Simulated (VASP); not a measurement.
# Band structure of HfO₂, by element

HfO₂, tetragonal, space group P4₂/nmc (No. 137); a = 3.589 Å and c = 5.230 Å. Calculated in VASP with the PBE functional (6 × 6 × 4 k-points). The size of the dots shows how much of each state lies on each element, as shares of the weight projected on atoms.

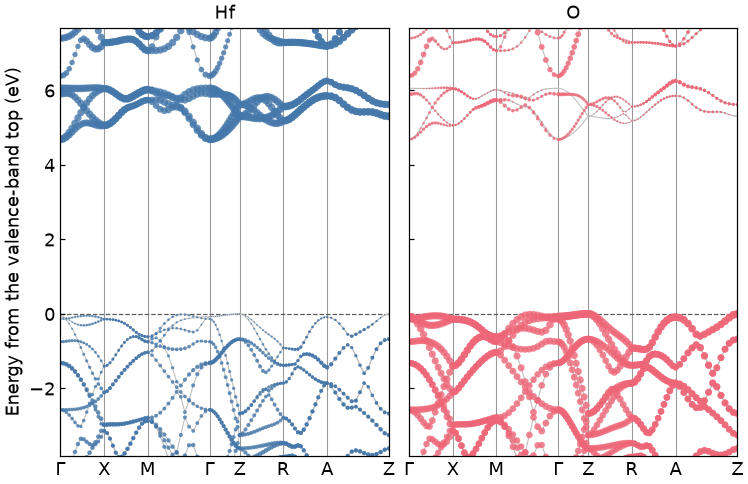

At the valence-band top, at Z, nearly all of the weight lies on O. At the conduction-band bottom, at Γ, 84 % of the weight lies on Hf and 16 % on O. On the lines shown, the highest filled state is at Z, the lowest empty one at Γ. That makes an indirect gap of 4.68 eV. Vertical transitions start at 4.75 eV, at Γ. Gaps from PBE tend to fall short of measured ones, often by a third or more. Spin–orbit coupling is left out; with Hf in the crystal it would split and shift some of these bands, gaps included. Pure HfO₂ takes this form only at high temperature.

Measured cost: 26 s on 4 MPI ranks of AMD EPYC 9R45 (Zen 5), shared host (VASP, SCF and bands, PBE, HfO2, 6 atoms, k-mesh 6×6×4, cutoff 520 eV).
